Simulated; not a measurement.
**SiH2OF2: geometry relaxation**

- system: SiH2OF2
- method: RKS PBE0-D4/def2-TZVP

Figures and captions count atoms from 1; the log counts them from 0 in places.

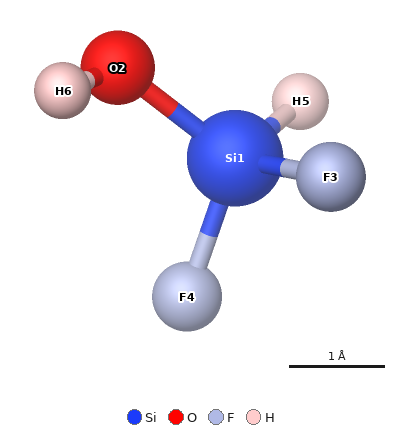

**Figure 1.** The input geometry (ball-and-stick view, seen at a tilt; atoms are numbered from 1 in the order of the input). Bond lengths as drawn: F–Si 1.58 Å, H–O 0.96 Å, H–Si 1.46 Å and O–Si 1.61 Å.

Input file
```yaml
crystal:
  periodic: [false, false, false]
  atoms:
    - {symbol: Si, position_ang: [0.121180, 1.285260, -1.146719]}
    - {symbol: O, position_ang: [0.264746, 1.861774, 0.354789]}
    - {symbol: F, position_ang: [-1.299988, 0.622867, -1.374662]}
    - {symbol: F, position_ang: [0.216880, 2.452168, -2.214333]}
    - {symbol: H, position_ang: [1.181218, 0.305046, -1.376864]}
    - {symbol: H, position_ang: [-0.336762, 2.533118, 0.680287]}
basis:
  gaussian: {orbitals: def2-TZVP}
hamiltonian: {xc: pbe0, dispersion: d4}
relax: {f_tol: 0.005, max_steps: 200}
```

Machine: 8 threads of Intel Xeon, 31 GiB of memory available, shared host.

Command:
```bash
dft run in.yaml --threads 8 --pin off --events-out ev --progress --plain --max-ram 19148MiB
```

Output
```
Functional definition: PBE0
  name "PBE0"
  cite "Adamo & Barone, J. Chem. Phys. 110, 6158 (1999) doi:10.1063/1.478522"
  cite "Perdew, Burke & Ernzerhof, Phys. Rev. Lett. 77, 3865 (1996) doi:10.1103/PhysRevLett.77.3865"
  parent pbe
  parameter a = 0.25
  parameter kappa = 0.804
  parameter beta = 0.06672455060314922
  exchange = (1 - a)*pbe_x(kappa = kappa, mu = beta*pi^2/3) + a*exact_x
  correlation = pbe_c(beta = beta)
819 factors; their error is unknown
mean field evaluation 1: about -15383.3145 eV, gradient 6.4e1 eV
mean field evaluation 2: about -15376.1034 eV, gradient 9.2e1 eV
mean field evaluation 4: about -15389.0191 eV, gradient 3.7e0 eV
mean field evaluation 8: about -15389.0991 eV, gradient 2.2e-2 eV
mean field -15389.09913611 eV, -565.5389621460 hartree, gradient 2.7e-5 eV, S^2 0.000000; 0 other end points of the search recorded, 0 dependent functions left out
the calculation of the forces begins
reference -15389.09915912 eV, -565.5389629917 hartree; 21, 21 occupied and 121, 121 virtual orbitals, 819 factors
relax step   1: F+E_penalty+E_count = -15389.17370374 eV  Δ(F+E_penalty+E_count) = +0.000e0 eV  max|allowed force component| = 5.735e-2 eV/Å  Δτ_max = 0.0000 Å  (25 SCF iters, accepted)
these checks for a lower state are left out or cut short: starts, cluster_reference, orbital_swaps, neighbouring_geometries, increment
819 factors; their error is unknown
mean field evaluation 16: about -15389.0368 eV, gradient 2.3e-1 eV
mean field -15389.09923863 eV, -565.5389659136 hartree, gradient 8.4e-6 eV, S^2 0.000000; 0 other end points of the search recorded, 0 dependent functions left out
the calculation of the forces begins
reference -15389.09926164 eV, -565.5389667593 hartree; 21, 21 occupied and 121, 121 virtual orbitals, 819 factors
relax step   2: F+E_penalty+E_count = -15389.17380525 eV  Δ(F+E_penalty+E_count) = -1.015e-4 eV  max|allowed force component| = 2.821e-2 eV/Å  Δτ_max = 0.0018 Å  (22 SCF iters, accepted)
these checks for a lower state are left out or cut short: starts, cluster_reference, orbital_swaps, neighbouring_geometries, increment
819 factors; their error is unknown
mean field -15389.09927457 eV, -565.5389672345 hartree, gradient 8.4e-6 eV, S^2 0.000000; 0 other end points of the search recorded, 0 dependent functions left out
the calculation of the forces begins
reference -15389.09929759 eV, -565.5389680802 hartree; 21, 21 occupied and 121, 121 virtual orbitals, 819 factors
relax step   3: F+E_penalty+E_count = -15389.17384088 eV  Δ(F+E_penalty+E_count) = -3.563e-5 eV  max|allowed force component| = 4.914e-3 eV/Å  Δτ_max = 0.0017 Å  (23 SCF iters, accepted)
819 factors; their error is unknown
mean field evaluation 32: about -15388.9882 eV, gradient 5.2e0 eV
```

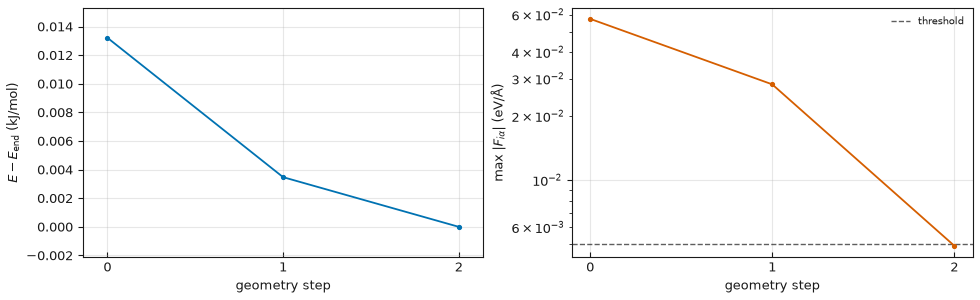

**Figure 2.** Progress of the relaxation, step by step (the first geometry is step 0 here and step 1 in the log). The energy falls by 0.01 kJ/mol in 2 geometry steps. The largest force component goes from 0.057 to 0.0049 eV/Å. The atoms keep their places after the best rigid fit (all moves are under 0.005 Å).

```
mean field -15389.09927457 eV, -565.5389672345 hartree, gradient 1.1e-5 eV, S^2 0.000000; 1 other end points of the search recorded, 0 dependent functions left out
the calculation of the forces begins
reference -15389.09929759 eV, -565.5389680802 hartree; 21, 21 occupied and 121, 121 virtual orbitals, 819 factors
Total energy: -15389.17386390 eV, -565.5417083416 hartree
Atom 0 at     0.120663     1.287921    -1.147954 Å, force     0.002604     0.000306    -0.001976 eV/Å
Atom 1 at     0.265305     1.861767     0.353815 Å, force    -0.004914     0.002674    -0.004447 eV/Å
Atom 2 at    -1.298644     0.622030    -1.374109 Å, force    -0.000667     0.000904     0.001757 eV/Å
Atom 3 at     0.217280     2.452839    -2.217169 Å, force     0.000962    -0.002741     0.001420 eV/Å
Atom 4 at     1.179452     0.304570    -1.374440 Å, force     0.000333     0.000757    -0.000507 eV/Å
Atom 5 at    -0.336782     2.531107     0.682354 Å, force     0.001682    -0.001899     0.003752 eV/Å
Dipole moment:    -0.004399     0.112478     0.222156 e Å
```

Trajectory as extended XYZ (Å, eV, eV/Å), 3 frames, from step=1 to step=3
```
6
Properties=species:S:1:pos:R:3:forces:R:3 step=1 energy=-15389.17370
Si    0.1212    1.2853   -1.1467   -0.0321   0.0573  -0.0014
O     0.2647    1.8618    0.3548    0.0008  -0.0227  -0.0187
F    -1.3000    0.6229   -1.3747    0.0228  -0.0078   0.0107
F     0.2169    2.4522   -2.2143    0.0063  -0.0084  -0.0012
H     1.1812    0.3050   -1.3769    0.0017  -0.0157   0.0084
H    -0.3368    2.5331    0.6803    0.0005  -0.0027   0.0021
6
Properties=species:S:1:pos:R:3:forces:R:3 step=2 energy=-15389.17381
Si    0.1209    1.2866   -1.1473   -0.0139   0.0282  -0.0037
O     0.2651    1.8617    0.3543   -0.0026  -0.0102  -0.0124
F    -1.2992    0.6223   -1.3745    0.0115  -0.0025   0.0066
F     0.2169    2.4528   -2.2156    0.0040  -0.0087   0.0024
H     1.1803    0.3046   -1.3754    0.0003  -0.0055   0.0029
H    -0.3366    2.5322    0.6811    0.0006  -0.0013   0.0041
6
Properties=species:S:1:pos:R:3:forces:R:3 step=3 energy=-15389.17384
Si    0.1207    1.2879   -1.1480    0.0026   0.0003  -0.0020
O     0.2653    1.8618    0.3538   -0.0049   0.0027  -0.0044
F    -1.2986    0.6220   -1.3741   -0.0007   0.0009   0.0018
F     0.2173    2.4528   -2.2172    0.0010  -0.0027   0.0014
H     1.1795    0.3046   -1.3744    0.0003   0.0008  -0.0005
H    -0.3368    2.5311    0.6824    0.0017  -0.0019   0.0038
```

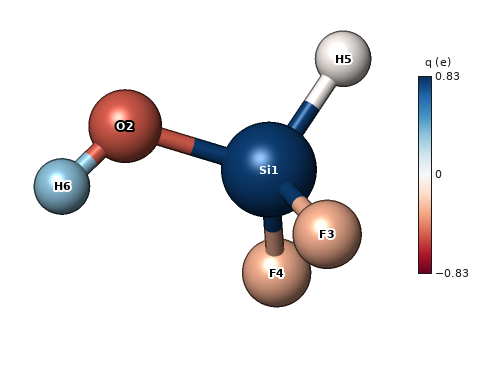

**Figure 3.** Mulliken charges, as the colour of each atom (ball-and-stick view, seen at a tilt; atoms are numbered from 1 in the order of the input; Mulliken charges depend strongly on the basis). By element: Si +0.79, O −0.51, F −0.29 and H −0.03 to +0.34 e.

Results in brief

```json
{"quantity": "outcome", "value": "converged"}
{"quantity": "total energy", "value": "−15389.1739 eV"}
{"quantity": "mean-field energy", "value": "−15389.0993 eV"}
{"quantity": "dispersion energy", "value": "−0.0746 eV"}
{"quantity": "SCF solution under orbital rotations", "value": "stable"}
{"quantity": "largest force (length of the vector) at the end", "value": "0.007 eV/Å"}
{"quantity": "dipole moment", "value": "1.20 D"}
{"quantity": "wall time", "value": "1.4 s (CPU time 8.7 s)"}
{"quantity": "peak memory", "value": "0.54 GiB"}
```
